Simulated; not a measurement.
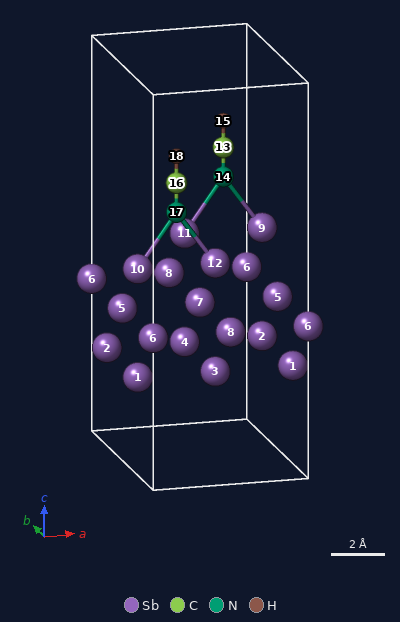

Figure 1. The input geometry (ball-and-stick view of the cell of the calculation, with the vacuum cut short, seen slightly off an axis; atoms are numbered from 1 in the order of the input).

## Geometry relaxation of Sb₆HCN (part 1 of 3)

System: Sb₆HCN (slab, 18 atoms in the cell).
Method: DFT PBE+D3(BJ), scalar-relativistic, plane waves, PAW, no spin polarisation.

The structure derives from an entry of the Crystallography Open Database. The input holds or restrains some coordinates. It belongs to a series of runs on one base structure; here: 2 HCN a cell, upright, over a bridge Sb-Sb site. Figures and captions count atoms from 1; the log counts them from 0 in places.

## The input
```yaml
crystal:
  lattice:
    - [6.122947838, 0.0, 0.0]
    - [0.0, 8.6591558742, 0.0]
    - [0.0, 0.0, 24.5451779371]
  atoms:
    - { symbol: Sb, position: [0.0, 0.25, 0.3259295989] }
    - { symbol: Sb, position: [0.0, 0.75, 0.3259295989] }
    - { symbol: Sb, position: [0.5, 0.25, 0.3259295989] }
    - { symbol: Sb, position: [0.5, 0.75, 0.3259295989] }
    - { symbol: Sb, position: [0.0, 0.5, 0.4130813258] }
    - { symbol: Sb, position: [0.0, 0.0, 0.4130813258] }
    - { symbol: Sb, position: [0.5, 0.5, 0.4130813258] }
    - { symbol: Sb, position: [0.5, 0.0, 0.4130813258] }
    - { symbol: Sb, position: [0.0, 0.75, 0.5002098906] }
    - { symbol: Sb, position: [0.0, 0.25, 0.5002098906] }
    - { symbol: Sb, position: [0.5, 0.75, 0.5002098906] }
    - { symbol: Sb, position: [0.5, 0.25, 0.5002098906] }
    - { symbol: C, position: [0.75, 0.75, 0.6337228767] }
    - { symbol: "N", position: [0.75, 0.75, 0.5865812343] }
    - { symbol: H, position: [0.75, 0.75, 0.6768474367] }
    - { symbol: C, position: [1.25, 1.25, 0.6337228767] }
    - { symbol: "N", position: [1.25, 1.25, 0.5865812343] }
    - { symbol: H, position: [1.25, 1.25, 0.6768474367] }
basis:
  ecutwfc: 420
kpoints:
  mp_grid: { grid: [3, 2, 1] }
hamiltonian:
  xc: pbe
  dispersion: d3bj
scf:
  occupations: { method: gaussian, width: 0.1 }
output:
  forces: true
  eigenvalues: true
  write_density: true
  write_potential: true
  elf: true
  volumetric_format: npy
relax:
  adjacent_minimum: "off"
  f_tol: 0.04
  max_steps: 100
  constraints: [{ sites: [0, 1, 2, 3] }]
efield:
  axis: 3
  dipole_correction: true
  ramp_width: 0.04
```

Hardware: 4 threads of Arm Neoverse V2, 24 GiB of memory available, shared host.

Command:
```bash
dft run input.yaml --threads 4 --pin off --max-ram 10240MiB --backend cpu --events-out ev --progress --plain --runs-dir out
```

## What the program printed
```
Engine: dft, aarch64-unknown-linux-gnu
Pseudopotentials: kind: paw
Pseudopotential: Sb, paw, valence charge 15, recommended cutoff 420 eV (normal), Sb.paw
Pseudopotential: C, paw, valence charge 4, recommended cutoff 420 eV (normal), C.paw
Pseudopotential: N, paw, valence charge 5, recommended cutoff 420 eV (normal), N.paw
Pseudopotential: H, paw, valence charge 1, recommended cutoff 420 eV (normal), H.paw
Functional definition: PBE
  parameter kappa = 0.804
  parameter beta = 0.06672455060314922
  exchange = pbe_x(kappa = kappa, mu = beta*pi^2/3)
  correlation = pbe_c(beta = beta)
Crystal: 18 atoms, lattice volume = 1301.375 Å³
Basis set: ecut = 420 eV, 25443 PW (Γ), exchange–correlation on 90×120×360 points (8 copies of the dense FFT grid, shifted against one another)
Bands: 120, of which v1, the nominal top of the filled ones, is band 100 counted from 1 (99 counted from 0)
Symmetry: 8 space group operations
Space group: Cmm2 (ITA 35), of the structure as read, at distance tolerance 1.1e-4 Å
k-points: 4 of 6
Non-local potential: Sb, projectors of the file, l = 0: 2, l = 1: 2, l = 2: 2, l = 3: 2
Non-local potential: C, projectors of the file, l = 0: 2, l = 1: 2, l = 2: 1
Non-local potential: N, projectors of the file, l = 0: 2, l = 1: 2, l = 2: 1
Non-local potential: H, projectors of the file, l = 0: 2, l = 1: 1
PAW form: soft (Blöchl's): semilocal exchange-correlation on the pseudo side does not see the compensation charge
PAW one-centre angular grid: Sb, 590 points (default); XC on 64 Gauss nodes
PAW one-centre angular grid: C, 110 points (default); XC on 64 Gauss nodes
PAW one-centre angular grid: N, 110 points (default); XC on 64 Gauss nodes
PAW one-centre angular grid: H, 110 points (default); XC on 64 Gauss nodes
Initial density: superposition of atomic densities (neutral atoms: chi_scale 0, normalization atom), corrected by the library's trained network
Initial wavefunctions: pseudopotential atomic-orbital guess
Functional: x = pbe(κ = 0.804, μ = 0.2195149727645171), c = pbe(β = 0.06672455060314922)
SCF iter   1: F=—  HF=-79112.776794 eV  |F-HF|=—  |Δ(HF+E_count)|=         —  Δρ=3.56e-3  dr2=8.48e-1  ethr=1.77e-3  p=0.249 e·Å  D=3.46e-2 V/Å  ΔV_dip=-0.85 eV  dr2_dipole=2.83e-1  V_vac-E_F(+/−)=3.83/4.68 eV  ⟨swp⟩=12.5  Hψ=2353  notcnv=0
efield: sawtooth ramp at fractional position 0.9814 (placed from the atoms, in the widest stretch of the axis that holds none; the zero of the levels goes with the place), width 0.0400; the density the first Hamiltonian is built on has a dipole p = 0.249 e·Å; the dipole correction subtracts the counter field D = 3.46e-2 V/Å, which shifts the + side's vacuum level by -0.85 eV against the − side's; the planar-averaged density in the ramp window peaks in size at 2.1e-5 e/Å³
preconditioner: auto → LDOS  [insulator: Δε(μ)=0.146 eV  Ē_g=7.640 eV  σ=0.100 eV  W_gap=0.68  n_scr=172 (ndim 8)  ℏωp=9.0 eV  f_vac=0.619  D(μ)=6.57/eV (n_scr^D=16)  ε∞_Penn≈2.4  β→1.0]
SCF iter   2: F=—  HF=-79112.508018 eV  |F-HF|=—  |Δ(HF+E_count)|=   2.69e-1  Δρ=3.47e-3  dr2=2.92e-1  ethr=4.24e-4  p=1.033 e·Å  D=1.44e-1 V/Å  ΔV_dip=-3.53 eV  dr2_dipole=9.52e-2  V_vac-E_F(+/−)=1.12/4.64 eV  ⟨swp⟩=3.0  Hψ=759  notcnv=0  defer=55
SCF iter   3: F=—  HF=-79112.468160 eV  |F-HF|=—  |Δ(HF+E_count)|=   3.99e-2  Δρ=2.10e-3  dr2=7.45e-2  ethr=1.46e-4  p=0.844 e·Å  D=1.17e-1 V/Å  ΔV_dip=-2.88 eV  dr2_dipole=5.68e-4  V_vac-E_F(+/−)=1.72/4.60 eV  ⟨swp⟩=2.5  Hψ=753  notcnv=0  defer=49
SCF iter   4: F=—  HF=-79112.455215 eV  |F-HF|=—  |Δ(HF+E_count)|=   1.29e-2  Δρ=6.61e-4  dr2=9.96e-3  ethr=3.73e-5  p=0.856 e·Å  D=1.19e-1 V/Å  ΔV_dip=-2.92 eV  dr2_dipole=1.19e-4  V_vac-E_F(+/−)=1.67/4.60 eV  ⟨swp⟩=2.8  Hψ=627  notcnv=0  defer=49
SCF iter   5: F=—  HF=-79112.453848 eV  |F-HF|=—  |Δ(HF+E_count)|=   1.37e-3  Δρ=1.73e-4  dr2=8.89e-4  ethr=4.98e-6  p=0.875 e·Å  D=1.22e-1 V/Å  ΔV_dip=-2.99 eV  dr2_dipole=6.00e-5  V_vac-E_F(+/−)=1.60/4.59 eV  ⟨swp⟩=2.0  Hψ=613  notcnv=0  defer=49
SCF iter   6: F=—  HF=-79112.453847 eV  |F-HF|=—  |Δ(HF+E_count)|=   8.75e-7  Δρ=5.18e-5  dr2=7.53e-5  ethr=4.44e-7  p=0.877 e·Å  D=1.22e-1 V/Å  ΔV_dip=-2.99 eV  dr2_dipole=1.48e-5  V_vac-E_F(+/−)=1.59/4.59 eV  ⟨swp⟩=2.0  Hψ=532  notcnv=0  defer=49
SCF iter   7: F=-79112.453855 eV  HF=-79112.453854 eV  |F-HF|=1.18e-6  |Δ(HF+E_count)|=   7.39e-6  Δρ=1.03e-5  dr2=2.84e-6  ethr=2.00e-8  p=0.876 e·Å  D=1.22e-1 V/Å  ΔV_dip=-2.99 eV  dr2_dipole=3.41e-7  V_vac-E_F(+/−)=1.60/4.59 eV  ⟨swp⟩=23.2  Hψ=5350  notcnv=0
SCF 1 converged in 7 iterations: F = -79112.453855 eV  dr2 = 2.84e-6
  greatest PAW one-centre occupation: 0.996 electrons in one spin orbital (limit 2), on the Sb atom at site 11 (counted from 0), in its partial waves of l = 2
relax step   1: F+E_penalty+E_count = -79112.45385544 eV  Δ(F+E_penalty+E_count) = +0.000e0 eV  max|allowed force component| = 1.040e0 eV/Å  Δτ_max = 0.0000 Å  (7 SCF iters, dr2 threshold 4.00e-5 eV, accepted)
Initial density: handed on by an earlier stage of this run
Initial wavefunctions: those handed on with the density
iter 1 solved again at ethr=9.21e-4 eV; its pass at ethr=3.10e-3 eV (dr2=1.84e0 eV) is discarded
SCF iter   1: F=—  HF=-79113.725618 eV  |F-HF|=—  |Δ(HF+E_count)|=         —  Δρ=1.71e-2  dr2=1.87e0  ethr=9.21e-4  p=0.876 e·Å  D=1.22e-1 V/Å  ΔV_dip=-2.99 eV  dr2_dipole=6.79e-2  V_vac-E_F(+/−)=1.53/4.52 eV  ⟨swp⟩=1.2  Hψ=1712  notcnv=0  defer=55
efield: sawtooth ramp at fractional position 0.9814 (handed on by an earlier solve), width 0.0400; the density the first Hamiltonian is built on has a dipole p = 0.876 e·Å; the dipole correction subtracts the counter field D = 1.22e-1 V/Å, which shifts the + side's vacuum level by -2.99 eV against the − side's; the planar-averaged density in the ramp window peaks in size at 1.8e-7 e/Å³
preconditioner: auto → LDOS  [insulator: Δε(μ)=0.333 eV  Ē_g=7.420 eV  σ=0.100 eV  W_gap=0.98  n_scr=172 (ndim 8)  ℏωp=9.0 eV  f_vac=0.619  D(μ)=0.52/eV (n_scr^D=2)  ε∞_Penn≈2.5  β→1.0]
SCF iter   2: F=—  HF=-79114.969529 eV  |F-HF|=—  |Δ(HF+E_count)|=    1.24e0  Δρ=2.22e-2  dr2=8.37e0  ethr=9.21e-4  p=0.656 e·Å  D=9.13e-2 V/Å  ΔV_dip=-2.24 eV  dr2_dipole=2.86e-1  V_vac-E_F(+/−)=2.24/4.48 eV  ⟨swp⟩=4.0  Hψ=1152  notcnv=0  defer=48  recentre
SCF iter   3: F=—  HF=-79113.496223 eV  |F-HF|=—  |Δ(HF+E_count)|=    1.47e0  Δρ=8.30e-3  dr2=6.60e-1  ethr=9.21e-4  p=0.914 e·Å  D=1.27e-1 V/Å  ΔV_dip=-3.12 eV  dr2_dipole=1.83e-2  V_vac-E_F(+/−)=1.38/4.50 eV  ⟨swp⟩=3.8  Hψ=945  notcnv=0  defer=56
SCF iter   4: F=—  HF=-79113.379617 eV  |F-HF|=—  |Δ(HF+E_count)|=   1.17e-1  Δρ=4.69e-4  dr2=1.71e-3  ethr=3.30e-4  p=0.901 e·Å  D=1.25e-1 V/Å  ΔV_dip=-3.08 eV  dr2_dipole=5.12e-5  V_vac-E_F(+/−)=1.41/4.49 eV  ⟨swp⟩=2.0  Hψ=740  notcnv=0  defer=50
SCF iter   5: F=—  HF=-79113.379554 eV  |F-HF|=—  |Δ(HF+E_count)|=   6.27e-5  Δρ=1.26e-4  dr2=1.59e-4  ethr=8.57e-7  p=0.909 e·Å  D=1.26e-1 V/Å  ΔV_dip=-3.10 eV  dr2_dipole=9.27e-6  V_vac-E_F(+/−)=1.39/4.49 eV  ⟨swp⟩=2.0  Hψ=749  notcnv=0  defer=50
SCF iter   6: F=-79113.379597 eV  HF=-79113.379600 eV  |F-HF|=2.27e-6  |Δ(HF+E_count)|=   4.56e-5  Δρ=3.71e-5  dr2=1.38e-5  ethr=3.38e-8  p=0.911 e·Å  D=1.27e-1 V/Å  ΔV_dip=-3.11 eV  dr2_dipole=1.80e-10  V_vac-E_F(+/−)=1.38/4.49 eV  ⟨swp⟩=20.0  Hψ=4921  notcnv=0
SCF 2 converged in 6 iterations: F = -79113.379597 eV  dr2 = 1.38e-5
[... from here on the iterations of each SCF are left out, up to the last one ...]
relax step   2: F+E_penalty+E_count = -79113.37959745 eV  Δ(F+E_penalty+E_count) = -9.257e-1 eV  max|allowed force component| = 9.666e-1 eV/Å  Δτ_max = 0.1937 Å  (6 SCF iters, dr2 threshold 6.75e-5 eV, accepted)
efield: sawtooth ramp at fractional position 0.9814 (handed on by an earlier solve), width 0.0400; the density the first Hamiltonian is built on has a dipole p = 0.911 e·Å; the dipole correction subtracts the counter field D = 1.27e-1 V/Å, which shifts the + side's vacuum level by -3.11 eV against the − side's; the planar-averaged density in the ramp window peaks in size at 3.4e-7 e/Å³
preconditioner: auto → Resta (q_TF=auto, 1.997 Å⁻¹)  ε∞=2.5  [insulator: Δε(μ)=0.487 eV  Ē_g=7.420 eV  σ=0.100 eV  W_gap=1.00  n_scr=172 (ndim 8)  ℏωp=9.0 eV  f_vac=0.613  D(μ)=0.02/eV (n_scr^D=0)  ε∞_Penn≈2.5  vacuum switching on, ρ_ref=4.0e-3 e/Å³]
SCF 3 converged in 8 iterations: F = -79113.381861 eV  dr2 = 3.32e-6
relax step   3: F+E_penalty+E_count = -79113.38186053 eV  Δ(F+E_penalty+E_count) = -2.263e-3 eV  max|allowed force component| = 1.599e0 eV/Å  Δτ_max = 0.1945 Å  (8 SCF iters, dr2 threshold 5.84e-5 eV, accepted)
efield: sawtooth ramp at fractional position 0.9814 (handed on by an earlier solve), width 0.0400; the density the first Hamiltonian is built on has a dipole p = 0.925 e·Å; the dipole correction subtracts the counter field D = 1.29e-1 V/Å, which shifts the + side's vacuum level by -3.16 eV against the − side's; the planar-averaged density in the ramp window peaks in size at 2.6e-7 e/Å³
preconditioner: auto → LDOS  [insulator: Δε(μ)=0.337 eV  Ē_g=7.346 eV  σ=0.100 eV  W_gap=0.98  n_scr=172 (ndim 8)  ℏωp=9.0 eV  f_vac=0.612  D(μ)=0.64/eV (n_scr^D=2)  ε∞_Penn≈2.5  β→1.0]
SCF 4 converged in 6 iterations: F = -79113.734569 eV  dr2 = 1.99e-5
relax step   4: F+E_penalty+E_count = -79113.73456892 eV  Δ(F+E_penalty+E_count) = -3.527e-1 eV  max|allowed force component| = 3.159e-1 eV/Å  Δτ_max = 0.1948 Å  (6 SCF iters, dr2 threshold 1.00e-4 eV, accepted)
efield: sawtooth ramp at fractional position 0.9814 (handed on by an earlier solve), width 0.0400; the density the first Hamiltonian is built on has a dipole p = 0.955 e·Å; the dipole correction subtracts the counter field D = 1.33e-1 V/Å, which shifts the + side's vacuum level by -3.26 eV against the − side's; the planar-averaged density in the ramp window peaks in size at 3.8e-7 e/Å³
preconditioner: auto → LDOS  [insulator: Δε(μ)=0.289 eV  Ē_g=7.300 eV  σ=0.100 eV  W_gap=0.95  n_scr=172 (ndim 8)  ℏωp=9.0 eV  f_vac=0.608  D(μ)=1.54/eV (n_scr^D=2)  ε∞_Penn≈2.5  β→1.0]
SCF 5 converged in 10 iterations: F = -79113.808550 eV  dr2 = 1.70e-10
relax step   5: F+E_penalty+E_count = -79113.80854959 eV  Δ(F+E_penalty+E_count) = -7.398e-2 eV  max|allowed force component| = 1.667e-1 eV/Å  Δτ_max = 0.2000 Å  (10 SCF iters, dr2 threshold 6.24e-6 eV, accepted)
efield: sawtooth ramp at fractional position 0.9814 (handed on by an earlier solve), width 0.0400; the density the first Hamiltonian is built on has a dipole p = 0.974 e·Å; the dipole correction subtracts the counter field D = 1.35e-1 V/Å, which shifts the + side's vacuum level by -3.32 eV against the − side's; the planar-averaged density in the ramp window peaks in size at 3.2e-7 e/Å³
preconditioner: auto → LDOS  [insulator: Δε(μ)=0.263 eV  Ē_g=7.297 eV  σ=0.100 eV  W_gap=0.93  n_scr=172 (ndim 8)  ℏωp=9.0 eV  f_vac=0.607  D(μ)=2.00/eV (n_scr^D=4)  ε∞_Penn≈2.5  β→1.0]
SCF 6 converged in 10 iterations: F = -79113.857475 eV  dr2 = 8.14e-11
relax step   6: F+E_penalty+E_count = -79113.85747458 eV  Δ(F+E_penalty+E_count) = -4.892e-2 eV  max|allowed force component| = 1.332e-1 eV/Å  Δτ_max = 0.1939 Å  (10 SCF iters, dr2 threshold 1.74e-6 eV, accepted)
efield: sawtooth ramp at fractional position 0.9814 (handed on by an earlier solve), width 0.0400; the density the first Hamiltonian is built on has a dipole p = 0.987 e·Å; the dipole correction subtracts the counter field D = 1.37e-1 V/Å, which shifts the + side's vacuum level by -3.37 eV against the − side's; the planar-averaged density in the ramp window peaks in size at 2.4e-7 e/Å³
preconditioner: auto → LDOS  [insulator: Δε(μ)=0.261 eV  Ē_g=7.266 eV  σ=0.100 eV  W_gap=0.93  n_scr=172 (ndim 8)  ℏωp=9.0 eV  f_vac=0.605  D(μ)=2.02/eV (n_scr^D=4)  ε∞_Penn≈2.5  β→1.0]
SCF 7 converged in 10 iterations: F = -79113.860502 eV  dr2 = 8.20e-11
relax step   7: F+E_penalty+E_count = -79113.86050223 eV  Δ(F+E_penalty+E_count) = -3.028e-3 eV  max|allowed force component| = 1.164e0 eV/Å  Δτ_max = 0.1454 Å  (10 SCF iters, dr2 threshold 4.94e-6 eV, accepted)
efield: sawtooth ramp at fractional position 0.9814 (handed on by an earlier solve), width 0.0400; the density the first Hamiltonian is built on has a dipole p = 0.983 e·Å; the dipole correction subtracts the counter field D = 1.37e-1 V/Å, which shifts the + side's vacuum level by -3.36 eV against the − side's; the planar-averaged density in the ramp window peaks in size at 2.6e-7 e/Å³
preconditioner: auto → LDOS  [insulator: Δε(μ)=0.239 eV  Ē_g=7.289 eV  σ=0.100 eV  W_gap=0.90  n_scr=172 (ndim 8)  ℏωp=9.0 eV  f_vac=0.604  D(μ)=2.64/eV (n_scr^D=4)  ε∞_Penn≈2.5  β→1.0]
SCF 8 converged in 6 iterations: F = -79113.877930 eV  dr2 = 8.84e-6
relax step   8: F+E_penalty+E_count = -79113.87793015 eV  Δ(F+E_penalty+E_count) = -1.743e-2 eV  max|allowed force component| = 3.391e-2 eV/Å  Δτ_max = 0.1380 Å  (6 SCF iters, dr2 threshold 1.00e-4 eV, accepted)
iter 1 solved again at ethr=4.43e-9 eV; its pass at ethr=3.10e-3 eV (dr2=8.87e-6 eV) is discarded
SCF iter   1: F=—  HF=-79113.877933 eV  |F-HF|=—  |Δ(HF+E_count)|=         —  Δρ=2.57e-5  dr2=8.87e-6  ethr=4.43e-9  p=0.997 e·Å  D=1.39e-1 V/Å  ΔV_dip=-3.40 eV  dr2_dipole=3.96e-7  V_vac-E_F(+/−)=1.05/4.45 eV  ⟨swp⟩=1.0  Hψ=1136  notcnv=0
efield: sawtooth ramp at fractional position 0.9814 (handed on by an earlier solve), width 0.0400; the density the first Hamiltonian is built on has a dipole p = 0.997 e·Å; the dipole correction subtracts the counter field D = 1.39e-1 V/Å, which shifts the + side's vacuum level by -3.40 eV against the − side's; the planar-averaged density in the ramp window peaks in size at 9.5e-7 e/Å³
preconditioner: auto → LDOS  [insulator: Δε(μ)=0.240 eV  Ē_g=7.324 eV  σ=0.100 eV  W_gap=0.90  n_scr=172 (ndim 8)  ℏωp=9.0 eV  f_vac=0.605  D(μ)=2.62/eV (n_scr^D=4)  ε∞_Penn≈2.5  β→1.0]
SCF iter   2: F=—  HF=-79113.877947 eV  |F-HF|=—  |Δ(HF+E_count)|=   1.39e-5  Δρ=6.11e-5  dr2=6.96e-5  ethr=4.43e-9  p=0.995 e·Å  D=1.38e-1 V/Å  ΔV_dip=-3.40 eV  dr2_dipole=1.11e-6  V_vac-E_F(+/−)=1.06/4.45 eV  ⟨swp⟩=3.0  Hψ=668  notcnv=0
SCF iter   3: F=—  HF=-79113.877936 eV  |F-HF|=—  |Δ(HF+E_count)|=   1.12e-5  Δρ=1.72e-5  dr2=4.97e-6  ethr=4.43e-9  p=0.996 e·Å  D=1.38e-1 V/Å  ΔV_dip=-3.40 eV  dr2_dipole=1.09e-7  V_vac-E_F(+/−)=1.05/4.45 eV  ⟨swp⟩=3.0  Hψ=603  notcnv=0
SCF iter   4: F=—  HF=-79113.877935 eV  |F-HF|=—  |Δ(HF+E_count)|=   8.41e-7  Δρ=2.22e-6  dr2=1.01e-7  ethr=5.00e-11  p=0.996 e·Å  D=1.38e-1 V/Å  ΔV_dip=-3.40 eV  dr2_dipole=1.09e-9  V_vac-E_F(+/−)=1.05/4.45 eV  ⟨swp⟩=14.8  Hψ=3592  notcnv=0
iter 5 did not close the SCF: its close was put off until two iterations running show no level that it waits for move by more than its bar (scf_convergence_deferred on its scf_iter line)
SCF iter   5: F=-79113.877935 eV  HF=-79113.877935 eV  |F-HF|=5.65e-9  |Δ(HF+E_count)|=   2.54e-8  Δρ=4.14e-7  dr2=3.84e-9  ethr=5.00e-11  p=0.996 e·Å  D=1.38e-1 V/Å  ΔV_dip=-3.40 eV  dr2_dipole=9.85e-11  V_vac-E_F(+/−)=1.05/4.45 eV  ⟨swp⟩=13.0  Hψ=3122  notcnv=0
SCF iter   6: F=-79113.877935 eV  HF=-79113.877935 eV  |F-HF|=5.97e-10  |Δ(HF+E_count)|=   7.33e-9  Δρ=8.16e-8  dr2=1.06e-10  ethr=1.92e-12  p=0.996 e·Å  D=1.38e-1 V/Å  ΔV_dip=-3.40 eV  dr2_dipole=4.74e-13  V_vac-E_F(+/−)=1.05/4.45 eV  ⟨swp⟩=9.0  Hψ=2891  notcnv=0
SCF 9 converged in 6 iterations: F = -79113.877935 eV  dr2 = 1.06e-10
relax step   9: F+E_penalty+E_count = -79113.87793498 eV  Δ(F+E_penalty+E_count) = -4.829e-6 eV  max|allowed force component| = 3.111e-2 eV/Å  Δτ_max = 0.0000 Å  (6 SCF iters, accepted)
```

Cost: the PBE+D3(BJ) relaxation behind this (18 atoms in its input) took 4.2 min (wall time) on 4 threads of Arm Neoverse V2. The machine was shared with other jobs. The program was a development build.
